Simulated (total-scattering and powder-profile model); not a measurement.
# Preferred orientation in the powder pattern of NaCoO₂

NaCoO₂ (space group R3̄m, No. 166), with a = 2.881 Å and c = 15.440 Å (computed by DFT). The lines were simulated for Cu Kα₁ and Kα₂ radiation, once for crystallites that point in all directions alike and once for a sample with a preferred orientation. Lines that stand closer than their width are drawn as one, and each pattern is scaled to its own strongest.

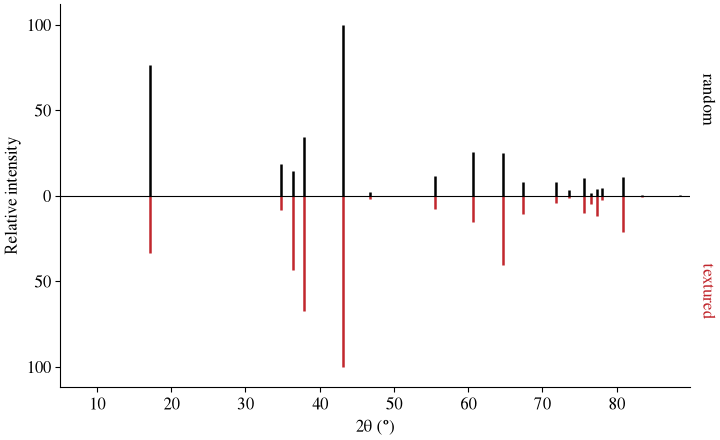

(003) at 17.2° changes most, from 76 % to 34 % of the strongest peak. The texture follows the March–Dollase function with parameter 0.5, under 1: crystallites lie mostly with (010) planes (on hexagonal axes) parallel to the sample's surface, as plates do, and reflections of planes near to them gain.
